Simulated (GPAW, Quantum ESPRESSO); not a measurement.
# Near-edge structure at the O K edge of HfPbO3 (Pm-3m), part 4 of 4

Do two independent programs agree on the O K edge of HfPbO3 (Pm-3m)? The same cell and functional are run with XSpectra and with GPAW.

Quantum ESPRESSO 7.5 and GPAW 26.7.0; core-hole supercells, plane-wave PAW LDA.

So far. Step 12 (The field without a hole (GPAW)): The mesh shows a gap of 2.25 eV, so the hole is first treated in a charged cell, without the excited electron. Step 13 (Spectrum without a core hole, O atom 3 (GPAW)): Main maxima below 24 eV (height): 2.8 eV (2.53), 4.1 eV (1.46), 10.6 eV (2.14) and 16.8 eV (1.13). 

## (15) Spectrum with FCH, O atom 3 (GPAW)

Level of this step: X-ray absorption from dipole matrix elements to empty bands, plane-wave PAW LDA (GPAW).

The holes are 5.9 Å apart. The excited electron is left out and a uniform background balances the charge. After the field has converged, empty bands are computed with the density fixed and the dipole matrix elements are summed.

File xas.py:

```python
import numpy as np
from ase import Atoms
from ase.parallel import parprint, paropen
from gpaw import GPAW, PW, FermiDirac, Mixer, MixerDif, setup_paths
from gpaw.test import gen
setup_paths.insert(0, '.')
gen('O', name='fch1s', xcname='LDA', corehole=(1, 0, 1), write_xml=True)
from gpaw.mpi import world
world.barrier()

atoms = Atoms('Pb2Hf2O6',
    cell=[[4.155481, 0, 4.155481],
     [0, 4.155481, 4.155481],
     [-4.155481, 0, 4.155481]],
    scaled_positions=[[0, 0, 0],
     [0.5, 0, 0.5],
     [0.25, 0.5, 0.75],
     [0.75, 0.5, 0.25],
     [0, 0.5, 0.5],
     [0.5, 0.5, 0],
     [0.5, 0, 0],
     [0, 0, 0.5],
     [0, 0.5, 0],
     [0.5, 0.5, 0.5]],
    pbc=True)
atoms.calc = calc = GPAW(legacy_gpaw=True, mode=PW(500), xc='LDA', setups={4: 'fch1s'},
    kpts={'size': (4, 4, 4), 'gamma': True}, occupations=FermiDirac(0.02),
    charge=0, mixer=Mixer(0.1, 5, 50), maxiter=150,
    convergence={'density': 0.0001}, txt='scf.txt')
energy = atoms.get_potential_energy() + calc.get_reference_energy()
ef = calc.get_fermi_level()
out = dict(energy=energy, fermi=ef, forces=atoms.get_forces().tolist())
parprint(f'all-electron energy {energy:.4f} eV, Fermi level {ef:.4f} eV')
ev = np.array([[calc.get_eigenvalues(k, s) for k in range(len(calc.get_ibz_k_points()))] for s in range(calc.get_number_of_spins())])
out['homo'], out['lumo'], out['counts'] = ev[ev < ef].max(), ev[ev > ef].min(), sorted(set((ev < ef).sum((0, 2)).tolist()))
out['filled'] = (ev[:, 0] < ef).sum(1).tolist()

from ase.units import Ha
from gpaw.xas import dipole_matrix_elements
nb = int(calc.get_number_of_electrons() / 2) + 98
top, nb = nb, nb + 8 + nb // 12
nscf = calc.fixed_density(kpts={'size': (6, 6, 6), 'gamma': True}, nbands=nb,
    convergence={'bands': top, 'eigenstates': 1e-5}, maxiter=60, txt='nscf.txt')
cell = atoms.cell.array
ops = [cell.T @ U.T @ np.linalg.inv(cell.T) for U in nscf.wfs.kd.symmetry.op_scc]
filled = [44]  # bands filled in the ground state, by spin
E = np.arange(-6, 34, 0.1)
fwhm = np.interp(E, [4, 25], [0.9, 3.5])
Y, X, zero, highest = 0, 0, 1e9, 1e9
for spin in range(nscf.get_number_of_spins()):
    wfs = nscf.wfs
    A = dipole_matrix_elements(wfs.setups[4])
    eps = np.zeros((wfs.kd.nibzkpts, nb))
    d = np.zeros((3, A.shape[1], wfs.kd.nibzkpts, nb), complex)
    for kpt in wfs.kpt_u:
        if kpt.s == spin and 4 in kpt.P_ani:
            eps[kpt.k] = kpt.eps_n * Ha
            d[:, :, kpt.k] = (kpt.weight * wfs.nspins / 2) ** 0.5 * np.inner(A, kpt.P_ani[4])
    world.sum(eps)
    world.sum(d)
    T = np.einsum('amkn,bmkn->abkn', d, d.conj()).real
    T = sum(np.einsum('ai,ijkn,bj->abkn', R, T, R) for R in ops) / len(ops)
    empty = np.ones_like(eps, bool) & (np.arange(nb) >= filled[spin])
    zero, highest = min(zero, eps[empty].min()), min(highest, eps[:, top - 1].min())
    lines = [(eps, T, empty)] if spin == 0 else lines + [(eps, T, empty)]
for eps, T, empty in lines:
    f = np.einsum('aakn->akn', T).reshape(3, -1)
    x = eps.ravel() - zero
    w = np.interp(x, E, fwhm) / 2.35482
    g = np.exp(-0.5 * ((E[:, None] - x) / w) ** 2) / (w * (2 * np.pi) ** 0.5)
    Y = Y + (f * empty.ravel()) @ g.T
    X = X + (f * ~empty.ravel()) @ g.T
out.update(E=E.round(2).tolist(), xas=Y.tolist(), xes=X.tolist(), zero=zero, valid=highest - zero, nk=len(eps), nb=nb)
for i in range(0, len(E), 10):
    parprint(f'{E[i]:7.2f}', *(f'{v:10.3e}' for v in Y[:, i]))
import json
with paropen('out.json', 'w') as f:
    json.dump(out, f)
```

Started as:

```
$ OMP_NUM_THREADS=1 mpirun -n 4 gpaw python xas.py
```

Numbers of over 12 decimals in the logs are rounded to 6 here.

The program printed:

```text
Input parameters:
  convergence: {density: 0.0001}
  kpts: {gamma: True,
         size: (4, 4, 4)}
  maxiter: 150
  mixer: {backend: pulay,
          beta: 0.1,
          method: separate,
          nmaxold: 5,
          weight: 50}
  mode: {ecut: 500.0,
         name: pw}
  occupations: {fixmagmom: False,
                name: fermi-dirac,
                width: 0.02}
  setups: {4: fch1s}

Initialize ...

[... PAW data sets ...]

Reference energy: -1964841.305923  # eV

Spin-paired calculation

[... convergence settings ...]
Symmetries present (total): 8
  [... symmetry matrices ...]

64 k-points: 4 x 4 x 4 Monkhorst-Pack grid + [1/8,1/8,1/8]
18 k-points in the irreducible part of the Brillouin zone
       k-points in crystal coordinates                weights
   0:     0.00000000    0.00000000    0.00000000          1/64
   1:     0.25000000   -0.25000000   -0.25000000          2/64
   2:     0.25000000   -0.25000000    0.25000000          2/64
   3:     0.25000000    0.00000000   -0.25000000          4/64
   4:     0.25000000    0.00000000    0.00000000          4/64
   5:     0.25000000    0.25000000   -0.25000000          2/64
   6:     0.25000000    0.25000000    0.00000000          4/64
   7:     0.25000000    0.25000000    0.25000000          2/64
   8:     0.50000000    0.00000000    0.00000000          2/64
   9:     0.50000000    0.00000000    0.25000000          8/64
          ...
  17:     0.50000000    0.50000000    0.50000000          1/64

Wave functions: Plane wave expansion
  Cutoff energy: 500.000 eV
  Number of coefficients (min, max): 3612, 3695
  Pulay-stress correction: 0.000000 eV/Ang^3 (de/decut=0.000000)
  Using FFTW library
  Wavefunction extrapolation:
    Improved wavefunction reuse through dual PAW basis

Occupation numbers: Fermi-Dirac:
  width: 0.0200  # eV

Eigensolver
   Davidson(niter=2)

Densities:
  Coarse grid: 32*32*32 grid
  Fine grid: 64*64*64 grid
  Total Charge: 1.000000

Density mixing:
  Method: separate
  Backend: pulay
  Linear mixing parameter: 0.1
  old densities: 5
  Width of damping distribution: 1.1
  Damping of long wavelength oscillations: 50

[... Hamiltonian set-up ...]
Number of atoms: 10
Number of atomic orbitals: 68
Number of bands in calculation: 57
Number of valence electrons: 88
Bands to converge: occupied

... initialized

Initializing position-dependent things.

Density initialized from atomic densities
Creating initial wave functions:
  57 bands from LCAO basis set

         Hf   O    Hf

         O         O

            Pb
              O

       O         O

            Pb

Atomic positions and initial magnetic moments

Positions:
   0 Pb     0.000000    0.000000    0.000000    ( 0.0000,  0.0000,  0.0000)
   1 Pb     0.000000    0.000000    4.155481    ( 0.0000,  0.0000,  0.0000)
   2 Hf    -2.077740    2.077740    6.233221    ( 0.0000,  0.0000,  0.0000)
   3 Hf     2.077740    2.077740    6.233222    ( 0.0000,  0.0000,  0.0000)
   4 O     -2.077740    2.077740    4.155481    ( 0.0000,  0.0000,  0.0000)
   5 O      2.077740    2.077740    4.155481    ( 0.0000,  0.0000,  0.0000)
   6 O      2.077740    0.000000    2.077740    ( 0.0000,  0.0000,  0.0000)
   7 O     -2.077740    0.000000    2.077740    ( 0.0000,  0.0000,  0.0000)
   8 O      0.000000    2.077740    2.077740    ( 0.0000,  0.0000,  0.0000)
   9 O      0.000000    2.077740    6.233221    ( 0.0000,  0.0000,  0.0000)

Unit cell:
           periodic     x           y           z      points  spacing
  1. axis:    yes    4.155481    0.000000    4.155481    32     0.1499
  2. axis:    yes    0.000000    4.155481    4.155481    32     0.1299
  3. axis:    yes   -4.155481    0.000000    4.155481    32     0.1499

  Lengths:   5.876738   5.876738   5.876738
  Angles:   60.000000  90.000000  60.000000

Effective grid spacing dv^(1/3) = 0.1636

iter:   1  -128.350636
iter:   2  -119.804691   -0.65  -0.92
iter:   3  -110.213498   -0.10  -1.02
iter:   4  -110.231835   -1.32  -1.36
iter:   5  -109.422037   -1.00  -1.40
iter:   6  -109.356823   -1.36  -1.80
iter:   7  -109.243674   -2.54  -1.82
iter:   8  -109.237891   -2.75  -2.37
iter:   9  -109.228480c  -3.15  -2.45
iter:  10  -109.227960c  -4.53  -3.15
iter:  11  -109.227731c  -5.42  -3.36
iter:  12  -109.227576c  -5.32  -3.46
iter:  13  -109.227491c  -4.91  -3.65
iter:  14  -109.227471c  -5.88  -3.77
iter:  15  -109.227470c  -6.38  -3.91
iter:  16  -109.227468c  -6.21  -4.01c
iter:  17  -109.227466c  -6.82  -4.42c
iter:  18  -109.227466c  -8.25c -4.71c

Converged after 18 iterations.

Dipole moment: (0.000000, 0.000000, -0.000000) |e|*Ang

Energy contributions relative to reference atoms: (reference = -1964841.305923)

Kinetic:        +29.466784
Potential:      -65.127343
External:        +0.000000
XC:             -73.167260
Entropy (-ST):   -0.000000
Local:           -0.399647
SIC:             +0.000000
--------------------------
Free energy:   -109.227466
Extrapolated:  -109.227466

Showing only first 2 kpts
 Kpt  Band  Eigenvalues  Occupancy
  0    42      5.67989    2.00000
  0    43      5.92527    2.00000
  0    44      9.70890    0.00000
  0    45      9.70892    0.00000

  1    42      5.34065    2.00000
  1    43      5.42370    2.00000
  1    44      9.43556    0.00000
[...]
Fermi level: 6.75676

Gap: 2.026 eV
Transition (v -> c):
  (s=0, k=17, n=43, [0.50, 0.50, 0.50]) -> (s=0, k=10, n=44, [0.50, 0.00, 0.50])
Direct/indirect transitions are different
Direct gap: 2.219 eV
Transition at: (s=0, k=10, n=43, [0.50, 0.00, 0.50])

Forces in eV/Ang:
  0 Pb    0.00000    0.00000    0.00000
  1 Pb    0.00000    0.00000    0.00000
  2 Hf    0.00000    0.00000    3.20310
  3 Hf    0.00000   -0.00000   -3.20310
  4 O     0.00000   -0.00000    0.00000
  5 O     0.00000   -0.00000    0.00000
  6 O     0.00000    0.00000   -0.00000
  7 O     0.00000   -0.00000    0.00000
  8 O     0.00000    0.00000    0.00000
  9 O     0.00000    0.00000   -0.00000
Scalar-relativistic atomic LDA calculation for O (Oxygen, Z=8)
Core hole in 1s state (1s occupation: 1.0)
300 radial gridpoints.
|------------------------------------------------|
|------------------------------------------------|
[... the atom generator's iteration count ...]

Energy contributions:
-------------------------
Kinetic:      +54.046737
XC:            -5.876031
Potential:   -102.458324
-------------------------
Total:        -54.287618

state      eigenvalue         ekin         rmax
-----------------------------------------------
1s^1.0 :   -21.731873    30.611423        0.127
2s^2.0 :    -1.594915     4.066245        0.801
2p^4.0 :    -1.067100     3.825706        0.682
-----------------------------------------------
(units: Bohr and Hartree)

Generating PAW setup
Kinetic energy of the core from tauc = 30.636371
Cutoffs:
rc(s)=1.300
rc(p)=1.130
rc(d)=1.170
rc(vbar)=1.300
rc(comp)=1.260
rc(nct)=1.300

Kinetic energy of the core states: 30.611423
Charge: 1.0
Core electrons: 1.0
Valence electrons: 6.0
Pseudo-core charge: 0.000198
Shape function alpha=6.299
Pseudo-electron charge 5.280306
state    eigenvalue         norm
--------------------------------
2s(2) :    -1.594915     1.065643
*s    :    -0.594915
2p(4) :    -1.067100     0.787205
*p    :    -0.067100
*d    :     0.000000
--------------------------------

Diagonalizing with gridspacing h=0.050

state   all-electron     PAW
-------------------------------
2s:      -1.594915    -1.596334
2p:      -1.067100    -1.073375
*d:                   -0.060686
*f:                   -0.013559
-------------------------------
all-electron energy -1964950.5334 eV, Fermi level 6.7568 eV
[...]
31.00  6.746e-05  6.746e-05  8.384e-05
  32.00  6.256e-05  6.256e-05  9.704e-05
  33.00  5.703e-05  5.703e-05  9.922e-05
```

The O K spectrum, O atom 3, full core hole (charged cell) (energy from the lowest empty level; intensity scaled to a mean of 1 over the first 20 eV):

```csv
E (eV),intensity
-2.0,0.00
-0.5,0.00
1.0,1.17
2.5,1.24
4.0,0.89
5.5,0.24
7.0,0.83
8.5,1.97
10.0,1.82
11.5,0.95
13.0,0.60
14.5,0.71
16.0,1.20
17.5,0.96
19.0,0.54
20.5,0.36
22.0,0.33
23.5,0.42
25.0,0.56
26.5,0.68
28.0,0.80
29.5,0.98
31.0,1.14
```

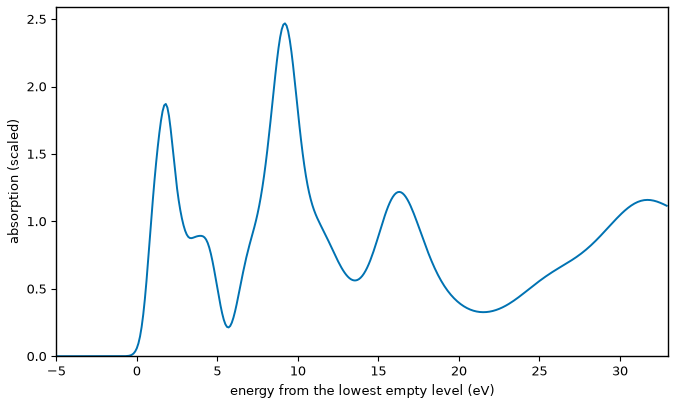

The O K edge, O atom 3, full core hole (charged cell): main maxima at 1.8, 9.2 and 16.3 eV.

Main maxima below 24 eV (height): 1.8 eV (1.87), 9.2 eV (2.47) and 16.3 eV (1.22). 

The hole costs E(hole) − E(ground) = 525.64 eV, and the lowest empty level of the hole cell on the spectrum's mesh lies at 8.01 eV, which puts the zero at 533.65 eV. With the free-atom term of -8.83 eV for this edge, the photon energy is 524.82 eV.

## (16) Excitation energy, O atom 3 (GPAW)

With the excited electron kept in the cell the system stays neutral, and the energy difference is an excitation energy by itself. In a small cell that electron takes up a good share of the lowest empty band, or all of one, which shifts the value from the true onset.

Changed against the first core-hole run: core hole to XCH, with the smearing that suits a partly filled band.

File scf.py:

```python
import numpy as np
from ase import Atoms
from ase.parallel import parprint, paropen
from gpaw import GPAW, PW, FermiDirac, Mixer, MixerDif, setup_paths
from gpaw.test import gen
setup_paths.insert(0, '.')
gen('O', name='fch1s', xcname='LDA', corehole=(1, 0, 1), write_xml=True)
from gpaw.mpi import world
world.barrier()

atoms = Atoms('Pb2Hf2O6',
    cell=[[4.155481, 0, 4.155481],
     [0, 4.155481, 4.155481],
     [-4.155481, 0, 4.155481]],
    scaled_positions=[[0, 0, 0],
     [0.5, 0, 0.5],
     [0.25, 0.5, 0.75],
     [0.75, 0.5, 0.25],
     [0, 0.5, 0.5],
     [0.5, 0.5, 0],
     [0.5, 0, 0],
     [0, 0, 0.5],
     [0, 0.5, 0],
     [0.5, 0.5, 0.5]],
    pbc=True)
atoms.calc = calc = GPAW(legacy_gpaw=True, mode=PW(500), xc='LDA', setups={4: 'fch1s'},
    kpts={'size': (4, 4, 4), 'gamma': True}, occupations=FermiDirac(0.04),
    charge=-1, mixer=Mixer(0.1, 5, 50), maxiter=150,
    convergence={'density': 0.0001}, txt='scf.txt')
energy = atoms.get_potential_energy() + calc.get_reference_energy()
ef = calc.get_fermi_level()
out = dict(energy=energy, fermi=ef, forces=atoms.get_forces().tolist())
parprint(f'all-electron energy {energy:.4f} eV, Fermi level {ef:.4f} eV')
ev = np.array([[calc.get_eigenvalues(k, s) for k in range(len(calc.get_ibz_k_points()))] for s in range(calc.get_number_of_spins())])
out['homo'], out['lumo'], out['counts'] = ev[ev < ef].max(), ev[ev > ef].min(), sorted(set((ev < ef).sum((0, 2)).tolist()))
out['filled'] = (ev[:, 0] < ef).sum(1).tolist()
import json
with paropen('out.json', 'w') as f:
    json.dump(out, f)
```

Started as:

```
$ OMP_NUM_THREADS=1 mpirun -n 4 gpaw python scf.py
```

The program printed:

```text
Input parameters:
  charge: -1
  convergence: {density: 0.0001}
  kpts: {gamma: True,
         size: (4, 4, 4)}
  maxiter: 150
  mixer: {backend: pulay,
          beta: 0.1,
          method: separate,
          nmaxold: 5,
          weight: 50}
  mode: {ecut: 500.0,
         name: pw}
  occupations: {fixmagmom: False,
                name: fermi-dirac,
                width: 0.04}
  setups: {4: fch1s}

Initialize ...

[...]
2s(2) :    -1.594915     1.065643
*s    :    -0.594915
2p(4) :    -1.067100     0.787205
*p    :    -0.067100
*d    :     0.000000
--------------------------------

Diagonalizing with gridspacing h=0.050

state   all-electron     PAW
-------------------------------
2s:      -1.594915    -1.596334
2p:      -1.067100    -1.073375
*d:                   -0.060686
*f:                   -0.013559
-------------------------------
all-electron energy -1964941.8089 eV, Fermi level 8.9231 eV
[key lines of the parts left out:]
Converged after 15 iterations.
Dipole moment: (0.000000, 0.000000, -0.000000) |e|*Ang
Free energy:   -100.509787
Fermi level: 8.92308
```

The total-energy difference is 534.37 eV. With the free-atom term of -8.83 eV for this edge, the photon energy is 525.54 eV.

## (17) The two programs side by side

The line shapes differ (Lorentzian half width 0.4 eV up to 4 eV, rising linearly to 1.75 eV at 25 eV (not a setting of the program: the run's 0.4 eV curve was folded afterwards with a further Lorentzian above 4 eV), against Gaussian full width 0.9 eV up to 4 eV, rising linearly to 3.5 eV at 25 eV), so both get a further Gaussian of 1.5 eV full width before they are compared; the Lorentzian tails remain.

```csv
E (eV),XSpectra,GPAW
-2.00,0.08,0.00
-1.25,0.12,0.01
-0.50,0.23,0.08
0.25,0.53,0.42
1.00,1.03,1.06
1.75,1.36,1.47
2.50,1.27,1.30
3.25,1.07,0.99
4.00,0.95,0.83
4.75,0.79,0.62
5.50,0.65,0.42
6.25,0.72,0.50
7.00,0.98,0.84
7.75,1.33,1.32
8.50,1.69,1.87
9.25,1.83,2.12
10.00,1.60,1.80
10.75,1.27,1.31
11.50,1.03,0.98
12.25,0.86,0.78
13.00,0.76,0.65
13.75,0.74,0.63
14.50,0.79,0.75
15.25,0.89,0.96
16.00,0.96,1.12
16.75,0.94,1.11
17.50,0.84,0.95
18.25,0.71,0.74
19.00,0.59,0.56
19.75,0.51,0.44
20.50,0.46,0.37
21.25,0.44,0.34
22.00,0.44,0.34
22.75,0.46,0.37
23.50,0.49,0.42
24.25,0.53,0.49
25.00,0.57,0.56
25.75,0.61,0.62
26.50,0.65,0.68
27.25,0.70,0.74
28.00,0.77,0.81
28.75,0.84,0.89
29.50,0.92,0.98
30.25,0.97,1.07
31.00,0.99,1.12
31.75,0.95,1.14
```

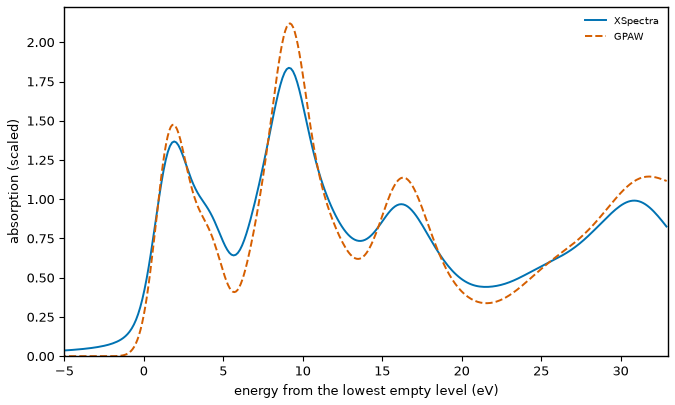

XSpectra and GPAW after a common extra broadening.

```csv
,XSpectra,GPAW
k mesh of the spectrum,6×6×6,6×6×6
cutoff (eV),680,500
"highest intensity below 16 eV after the common broadening, eV (height)",9.1 (1.84),9.2 (2.12)
"zero, corrected photon energy (eV)",524.7,524.8
"core time, hole field and spectrum",23 min,–
```

## (18) What the core hole does

XSpectra's curves. Both curves are counted from their own zero, so only the shift of weight within the empty states shows.

```csv
E (eV),no hole,FCH
-2.0,0.05,0.06
-1.0,0.09,0.10
0.0,0.20,0.24
1.0,0.65,1.09
2.0,1.62,1.55
3.0,1.75,0.98
4.0,1.33,0.89
5.0,0.90,0.66
6.0,0.30,0.43
7.0,0.39,0.94
8.0,0.60,1.40
9.0,1.04,2.60
10.0,1.98,1.66
11.0,2.14,1.15
12.0,1.16,0.87
13.0,0.76,0.62
14.0,0.55,0.60
15.0,0.76,0.77
16.0,1.10,1.34
17.0,1.22,1.16
18.0,0.87,0.76
19.0,0.67,0.54
20.0,0.34,0.35
21.0,0.33,0.31
22.0,0.33,0.39
23.0,0.30,0.35
24.0,0.50,0.52
25.0,0.51,0.60
26.0,0.47,0.66
27.0,0.45,0.60
28.0,0.52,0.78
29.0,0.66,0.99
30.0,0.75,1.21
31.0,1.19,1.47
32.0,1.25,1.23
```

With each curve scaled to its own mean, the area from −2 to 6 eV with the hole is 5.7 against 6.7, and the centre of weight from −1 to 20 eV moves by -0.0 eV (first and strongest maxima below 20 eV: 2.6 eV (2.10), 9.8 eV (2.00) and 10.7 eV (2.26) without the hole, 1.8 eV (1.61), 9.1 eV (2.70) and 15.8 eV (1.37) with it): the weight at the onset falls, probably as the absorber's own filled states drop away from the neighbours' empty ones and mix less with them.

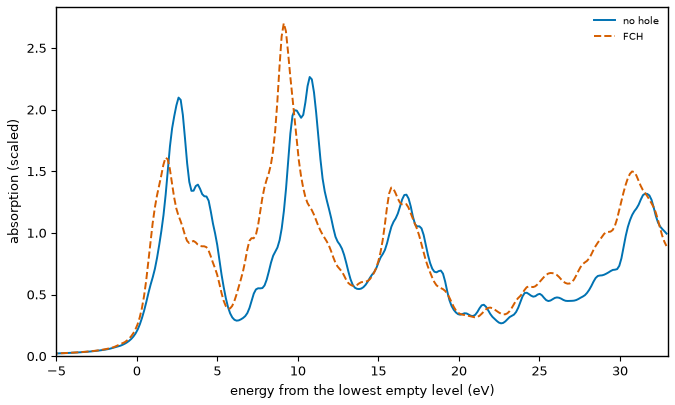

The O K edge with and without the core hole, each from its own zero; the highest intensity below 16 eV lies at 9.1 eV with the hole.

## (19) Outcome

| Property | Result |
| --- | --- |
| absorber and edge | O K, atom 3 of the ground-state input (counted from 1) |
| surroundings | 2 Hf at 2.08 Å (linear, site symmetry 4/mmm) |
| highest intensity below 16 eV (XSpectra, narrow line) | 9.1 eV above the zero, height 2.70 |
| photon energy of the zero, with the added terms | 524.7 eV (raw 533.5 eV; LDA puts this hole about 4 eV below PBE, itself good to a few eV) |

What this shows: The two programs agree on the overall shape: 13 % r.m.s. remains over the first 14 eV after a relative shift of 0.0 eV, and their photon-energy zeros differ by 0.1 eV. What differs may come from the PAW partial waves, meshes, cutoffs and line shapes. In XSpectra the O K edge of atom 3, with 2 Hf at 2.08 Å (linear, site symmetry 4/mmm), has its highest intensity of the first 16 eV at 9.1 eV above the zero, near 534 eV in photon energy (LDA puts this hole about 4 eV below PBE, itself good to a few eV), 2.7 times the mean level of the first 20 eV (Lorentzian half width 0.4 eV). In XSpectra: With each curve scaled to its own mean, the area from −2 to 6 eV with the hole is 5.7 against 6.7, and the centre of weight from −1 to 20 eV moves by -0.0 eV (first and strongest maxima below 20 eV: 2.6 eV (2.10), 9.8 eV (2.00) and 10.7 eV (2.26) without the hole, 1.8 eV (1.61), 9.1 eV (2.70) and 15.8 eV (1.37) with it): the weight at the onset falls, probably as the absorber's own filled states drop away from the neighbours' empty ones and mix less with them. In GPAW: With each curve scaled to its own mean, the area from −2 to 6 eV with the hole is 5.4 against 6.7, and the centre of weight from −1 to 20 eV moves by -0.1 eV (first and strongest maxima below 20 eV: 2.8 eV (2.53), 4.1 eV (1.46) and 10.6 eV (2.14) without the hole, 1.8 eV (1.87), 9.2 eV (2.47) and 16.3 eV (1.22) with it): the weight at the onset falls, probably as the absorber's own filled states drop away from the neighbours' empty ones and mix less with them. In XSpectra the neutral-cell energy lies +0.7 eV from the charged-cell zero, a gap made of the charged-cell error and of where the added electron settles. In GPAW the neutral-cell energy lies +0.7 eV from the charged-cell zero, a gap made of the charged-cell error and of where the added electron settles. The holes are only 5.9 Å apart, so the shape is probably not converged with cell size; no larger cell was run here. The structure is a computed Materials Project entry and may be a hypothetical form.

[Banner, clock and machine lines of the logs are left out without a mark of their own.]

[Logs are printed without paths, hosts, clocks, repeated set-up lines and the standing remarks that a program may print on its own settings, such as how far it seeks lower states.]

[Hosts, paths, dates, database ids (printed as entryN), source tags and the programs' standing remarks are cut or masked in the printed files.]

[Lists of maxima count a maximum above −3 eV only where it reaches 4 % of the highest in the window and stands out from its surroundings by 2 % of it (1.5 % where it reaches 55 %); shoulders and weaker maxima are passed over, and of the rest the first, up to two pre-edge ones and the few strongest are named.]
